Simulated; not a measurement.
# NaNiO2 (C2/m): equation of state with a fit from a Python script

A script is to give an equation of state with a fit; the system is NaNiO2 (C2/m).

Computed with the Python package of the program. Level of theory: DFT PBEsol+U, plane waves, PAW.

## (1) The structure

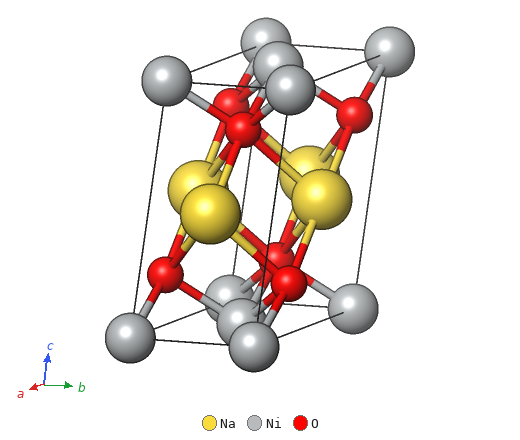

The starting structure, viewed slightly off an axis; sodium yellow, nickel light grey, oxygen red. The cell is the conventional one. Atoms on cell faces are repeated.

The script holds or builds the structure itself.

## (2) The code

The input, nanio2_eos.py:

```python
"""Energy against volume for NaNiO2, with a fit."""

import dft
import numpy as np
from scipy.optimize import curve_fit

VECTORS = np.array([
    [2.665, -1.43, 0.0],
    [2.665, 1.43, 0.0],
    [-1.95766, 0.0, 5.236],
])
SITES = [
    ("Na", [0.5, 0.5, 0.5], 0.0),
    ("Ni", [0.0, 0.0, 0.0], 2.0),
    ("O", [0.278, 0.278, 0.795], 0.0),
    ("O", [0.722, 0.722, 0.205], 0.0),
]


def build(cell):
    crystal = dft.Crystal(lattice=dft.Lattice.of(cell))
    for symbol, position, moment in SITES:
        crystal = crystal.atom(symbol, position, moment=moment or None)
    return crystal

def vinet(v, e0, v0, b0, b1):
    eta = (v / v0) ** (1 / 3)
    return e0 + 2 * b0 * v0 / (b1 - 1) ** 2 * (2 - (5 + 3 * b1 * (eta - 1) - 3 * eta) * np.exp(-1.5 * (b1 - 1) * (eta - 1)))

# scale the volume, keep shape and fractions
volumes, energies = [], []
for scale in np.linspace(0.9, 1.1, 9):
    cell = VECTORS * scale ** (1 / 3)
    setup = (
        build(cell).calculation()
        .occupations(dft.OccupationsMethod.FERMI_DIRAC)
        .functional("pbesol")
        .basis(420)
        .spin("collinear")
        .hubbard("Ni", "d", u_eff=3.5)
        .kpoints(11, 11, 5)
    )
    r = setup.run(threads=1).report
    volumes.append(abs(np.linalg.det(cell)) / len(SITES))
    energies.append(r["free_energy_ev"] / len(SITES))
    print(f"V = {volumes[-1]:8.4f} A^3/atom  F = {energies[-1]:.5f} eV/atom")

guess = (min(energies), volumes[int(np.argmin(energies))], 0.5, 4.5)
(e0, v0, b0, b1), _ = curve_fit(vinet, np.array(volumes), np.array(energies), p0=guess, maxfev=20000)
print(f"Vinet fit: V0 = {v0:.4f} A^3/atom, B0 = {160.21766 * b0:.1f} GPa, B1 = {b1:.2f}")
print("largest residual", round(1000 * float(np.abs(vinet(np.array(volumes), e0, v0, b0, b1) - energies).max()), 3), "meV/atom")
```

## (3) The run

On the command line:

```console
> python nanio2_eos.py
```

Standard output:

```text
V =   8.9794 A^3/atom  F = -2100.13700 eV/atom
V =   9.2288 A^3/atom  F = -2100.15128 eV/atom
V =   9.4782 A^3/atom  F = -2100.15762 eV/atom
V =   9.7276 A^3/atom  F = -2100.15712 eV/atom
V =   9.9771 A^3/atom  F = -2100.15081 eV/atom
V =  10.2265 A^3/atom  F = -2100.13945 eV/atom
V =  10.4759 A^3/atom  F = -2100.12388 eV/atom
V =  10.7253 A^3/atom  F = -2100.10465 eV/atom
V =  10.9748 A^3/atom  F = -2100.08245 eV/atom
Vinet fit: V0 = 9.5817 A^3/atom, B0 = 157.6 GPa, B1 = 4.98
largest residual 0.035 meV/atom
```

Wall time 41 min (1 thread of Arm Neoverse V1, shared host); peak memory 1.9 GiB.

Lines on the test bed's own set-up are left out of the output.

## (4) Run by run

From the records of these 9 runs:

```
run  volume (Å³/atom)  energy from run 3 (meV/atom)  moment (μB/cell)  SCF cycles  CPU time (s)
  1             8.979                         20.61              1.00          38           130
  2             9.229                          6.34              1.00          37           130
  3             9.478                          0.00              1.00          37           140
  4             9.728                          0.50              1.00          38           140
  5             9.977                          6.81              1.00          49           410
  6            10.226                         18.17              1.00          50           430
  7            10.476                         33.74              1.00          49           490
  8            10.725                         52.97              1.00          47           450
  9            10.975                         75.17              1.00          35           170
```

Energies are free energies F = E - TS of the smeared occupations. 

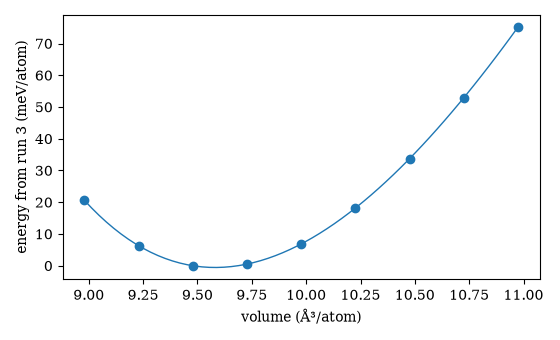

Energy against volume; the line is a third-order Birch-Murnaghan fit.

## (5) Summary of results

| quantity | value |
| --- | --- |
| runs compared | 9 |
| range of energy | 75.17 meV/atom |
| lowest point, volume (Å³/atom) | 9.478 |
| equilibrium volume (fit) | 9.58 Å³/atom |
| bulk modulus (fit) | 158 GPa |

In words: A third-order Birch-Murnaghan fit through the 9 points (the script's own form differs a little) has its minimum at 9.58 Å³ an atom, 4.0 % below the typed cell, with a bulk modulus of 158 GPa and dB/dP = 5.1. From that minimum the energy rises by 21.2 meV an atom on the compressed side and 75.7 meV on the expanded side. What to keep in mind:
- The magnetic order follows from the starting moments and needn't be the lowest.
- Shape and fractional positions are held along the curve, so the bulk modulus is an upper value where they are free to relax.
- With one magnetic atom the cell can hold only ferromagnetic order.
